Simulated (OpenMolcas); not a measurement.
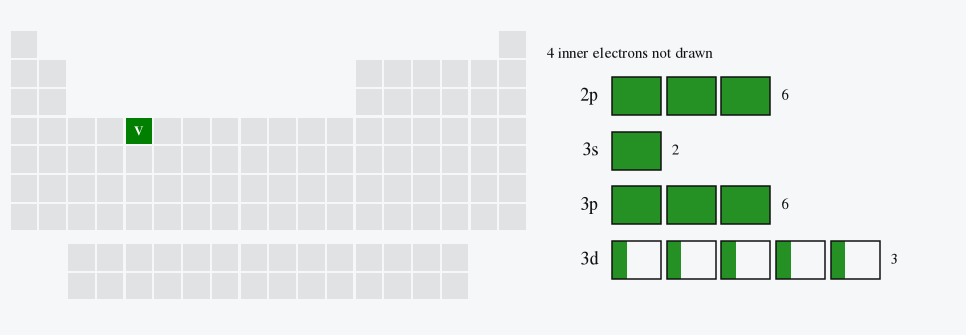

Figure 1. Left, the place of vanadium in the periodic table; right, the outer shells of the leading configuration of the lowest level: a box for each of the 2l + 1 orbitals, shaded by the share of the shell that is filled, with the electron count at the right.

Run report: V²⁺, multiconfigurational calculation

- system: V²⁺, among 2 point charges of −1 e at 1.82 Å, linear (D∞h), whose field is part of the energies.
- method: state-averaged SS-CASPT2, IPEA shift 0.25, imaginary shift 0.1 hartree, closed shells 3s 3p correlated, active space 3 electrons in the shell 3d, basis ANO-RCC-VDZP, DKH2 scalar Hamiltonian, spin-orbit coupling by RASSI with atomic mean-field integrals (OpenMolcas)

### Summary

- outcome: converged
- energy of the lowest spin-free term: −948.85250 hartree
- energy of the lowest spin-orbit level: −948.85334 hartree
- CASPT2 correlation energy: −0.2435 hartree
- largest spread among components of a term: 65.7 cm⁻¹
- lowest reference weight: 0.919
- hardware: 1 thread of Arm Neoverse V1, 24 GiB of memory available, shared host
- wall time: 3.6 s

### Remarks

The components of ² (unassigned), which symmetry makes degenerate, are split by 66 cm⁻¹ in CASPT2, and those of 1 more by over 50 cm⁻¹. This is an artefact; the levels of such states rest on averages and are uncertain by about as much. To bear in mind: point charges lack covalency, field too small at true ligand charges.

### The input
```
&GATEWAY
Coord
1

V 0.0 0.0 0.0
Basis=ANO-RCC-VDZP
Group=XYZ
NoMove
AngMom=0.0 0.0 0.0
AMFI
XField
1 Angstrom 0
0.000000 0.000000 1.820000 -1.000000
&SEWARD
&RASSCF
FileOrb=start.orb
Symmetry=1
Spin=4
nActEl=3 0 0
Inactive=3 6
Ras2=5 0
CIRoot=10 10 1
SDav=10
CIMx=300
Iter=120 100
PrWF=0.3
OrbListing=Nothing
MaxOrb=0
>>> COPY $Project.JobIph JOB001
&RASSCF
FileOrb=start.orb
Symmetry=1
Spin=2
nActEl=3 0 0
Inactive=3 6
Ras2=5 0
CIRoot=40 40 1
SDav=40
CIMx=300
Iter=120 100
PrWF=0.3
OrbListing=Nothing
MaxOrb=0
>>> COPY $Project.JobIph JOB002
&RASSI
NrOfJobIphs=2 10 40
1 2 3 4 5 6 7 8 9 10
1 2 3 4 5 6 7 8 9 10 11 12 13 14 15 16 17 18 19 20 21 22 23 24 25 26 27
28 29 30 31 32 33 34 35 36 37 38 39 40
IphNames
JOB001
JOB002
EJob
SpinOrbit
DIPRint=1.0
SOCoupling=1000.0
Subsets=2
Property=9
'ANGMOM' 1 'ANGMOM' 2 'ANGMOM' 3 'MLTPL  1' 1 'MLTPL  1' 2 'MLTPL  1' 3
'AMFI' 1 'AMFI' 2 'AMFI' 3
SOProperty=3
'ANGMOM' 1 'ANGMOM' 2 'ANGMOM' 3
>>> COPY JOB001 $Project.JobIph
&CASPT2
Multistate=10 1 2 3 4 5 6 7 8 9 10
NoMult
Frozen=2 3
IPEA=0.25
Imaginary=0.1
MaxIter=60
WThr=0.0 0.3 0.05
PrWF=0.5
NoMix
>>> COPY JOB002 $Project.JobIph
&CASPT2
Multistate=40 1 2 3 4 5 6 7 8 9 10 11 12 13 14 15 16 17 18 19 20 21 22
23 24 25 26 27 28 29 30 31 32 33 34 35 36 37 38 39 40
NoMult
Frozen=2 3
IPEA=0.25
Imaginary=0.1
MaxIter=60
WThr=0.0 0.3 0.05
PrWF=0.5
NoMix
```

The file start.orb holds starting orbitals from an earlier step. A driver script formed the levels outside the program, from RASSI's spin-orbit matrix and the CASPT2 energies (for multi-state variants, the effective Hamiltonian), averaged over the components of each term or state. The log and the time are those of the CASPT2 step.

Command:
```bash
OMP_NUM_THREADS=1 MOLCAS_MEM=1689 MOLCAS_PROJECT=a pymolcas a.inp > a.log  # once for each step of the input, in one work folder
```

### Log (extracts)
```
--- CASPT2 ---
Orbital specifications:
      -----------------------

      Symmetry species                           1   2
                                                ag  au
      Frozen orbitals                            2   3
      Inactive orbitals                          1   3
      Active orbitals                            5   0
      Secondary orbitals                         7  13
      Deleted orbitals                           0   0
      Number of basis functions                 15  19
Type of calculation                        SS-CASPT2
      Fock operator                              state-specific
      IPEA shift                                 0.25
      Real shift                                 0.00
      Imaginary shift                            0.10
      The input orbitals will be transformed to quasi-canonical
Reference energy:        -948.6090081960
      E2 (Non-variational):      -0.2432472488
      Shift correction:          -0.0002397250
      E2 (Variational):          -0.2434869738
      Total energy:            -948.8524951698
      Residual norm:              0.0000008635
      Reference weight:           0.94932
      Contributions to the CASPT2 correlation energy
      Active & Virtual Only:         -0.0203092896
      One Inactive Excited:          -0.1020687130
      Two Inactive Excited:          -0.1208692462
Reference energy:        -948.6090081960
      E2 (Non-variational):      -0.2432472415
      Shift correction:          -0.0002397248
      E2 (Variational):          -0.2434869663
      Total energy:            -948.8524951623
      Residual norm:              0.0000008635
      Reference weight:           0.94932
      Contributions to the CASPT2 correlation energy
      Active & Virtual Only:         -0.0203092834
      One Inactive Excited:          -0.1020687119
      Two Inactive Excited:          -0.1208692463
::    CASPT2 Root  1     Total energy:   -948.85249517
::    CASPT2 Root  2     Total energy:   -948.85249516
::    CASPT2 Root  3     Total energy:   -948.85057056
::    CASPT2 Root  4     Total energy:   -948.83353653
::    CASPT2 Root  5     Total energy:   -948.83353372
::    CASPT2 Root  6     Total energy:   -948.82732061
::    CASPT2 Root  7     Total energy:   -948.82731998
::    CASPT2 Root  8     Total energy:   -948.79136378
::    CASPT2 Root  9     Total energy:   -948.79136377
::    CASPT2 Root 10     Total energy:   -948.74375381
--- CASPT2 ---
Orbital specifications:
      -----------------------

      Symmetry species                           1   2
                                                ag  au
      Frozen orbitals                            2   3
      Inactive orbitals                          1   3
      Active orbitals                            5   0
      Secondary orbitals                         7  13
      Deleted orbitals                           0   0
      Number of basis functions                 15  19
Type of calculation                        SS-CASPT2
      Fock operator                              state-specific
      IPEA shift                                 0.25
      Real shift                                 0.00
      Imaginary shift                            0.10
      The input orbitals will be transformed to quasi-canonical
Reference energy:        -948.5441793687
      E2 (Non-variational):      -0.2476702690
      Shift correction:          -0.0001608477
      E2 (Variational):          -0.2478311167
      Total energy:            -948.7920104854
      Residual norm:              0.0000000756
      Reference weight:           0.94917
      Contributions to the CASPT2 correlation energy
      Active & Virtual Only:         -0.0205178545
      One Inactive Excited:          -0.1096803800
      Two Inactive Excited:          -0.1174720345
Reference energy:        -948.5441793687
      E2 (Non-variational):      -0.2476703779
      Shift correction:          -0.0001608543
      E2 (Variational):          -0.2478312322
      Total energy:            -948.7920106008
      Residual norm:              0.0000000755
      Reference weight:           0.94917
      Contributions to the CASPT2 correlation energy
      Active & Virtual Only:         -0.0205179627
      One Inactive Excited:          -0.1096803808
      Two Inactive Excited:          -0.1174720345
::    CASPT2 Root  1     Total energy:   -948.79201049
::    CASPT2 Root  2     Total energy:   -948.79201060
::    CASPT2 Root  3     Total energy:   -948.79732917
::    CASPT2 Root  4     Total energy:   -948.79731822
::    CASPT2 Root  5     Total energy:   -948.79127038
::    CASPT2 Root  6     Total energy:   -948.79125969
::    CASPT2 Root  7     Total energy:   -948.80078371
::    CASPT2 Root  8     Total energy:   -948.80088208
::    CASPT2 Root  9     Total energy:   -948.79145798
::    CASPT2 Root 10     Total energy:   -948.79145797
::    CASPT2 Root 11     Total energy:   -948.78047199
::    CASPT2 Root 12     Total energy:   -948.78047198
::    CASPT2 Root 13     Total energy:   -948.78784054
::    CASPT2 Root 14     Total energy:   -948.76661700
::    CASPT2 Root 15     Total energy:   -948.76657228
::    CASPT2 Root 16     Total energy:   -948.78683466
::    CASPT2 Root 17     Total energy:   -948.76439713
::    CASPT2 Root 18     Total energy:   -948.76438718
::    CASPT2 Root 19     Total energy:   -948.77397272
::    CASPT2 Root 20     Total energy:   -948.75703138
::    CASPT2 Root 21     Total energy:   -948.75703128
::    CASPT2 Root 22     Total energy:   -948.75016394
::    CASPT2 Root 23     Total energy:   -948.75117785
::    CASPT2 Root 24     Total energy:   -948.75117787
::    CASPT2 Root 25     Total energy:   -948.75019212
::    CASPT2 Root 26     Total energy:   -948.75019120
::    CASPT2 Root 27     Total energy:   -948.75297774
::    CASPT2 Root 28     Total energy:   -948.75297775
::    CASPT2 Root 29     Total energy:   -948.71594906
::    CASPT2 Root 30     Total energy:   -948.71619264
```

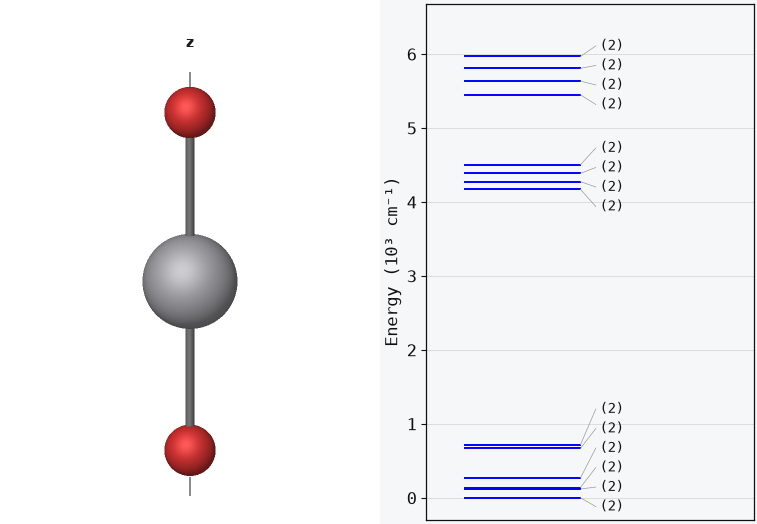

Figure 2. V²⁺ (3d³) among 2 point charges of −1 e at 1.82 Å, arranged as: linear (D∞h), with its levels. Labels give the representation in O, Td, D4 or D3 as the site allows (double group for half-integer spin) where it could be assigned and, in brackets, the degeneracy; spin-free states, where drawn, share the zero of the spin-orbit levels. The ground level is a Kramers doublet, 100 % from states of spin multiplicity 4. Its principal g values are 1.96, 1.96 and 2.50. The next level lies at 119 cm⁻¹.
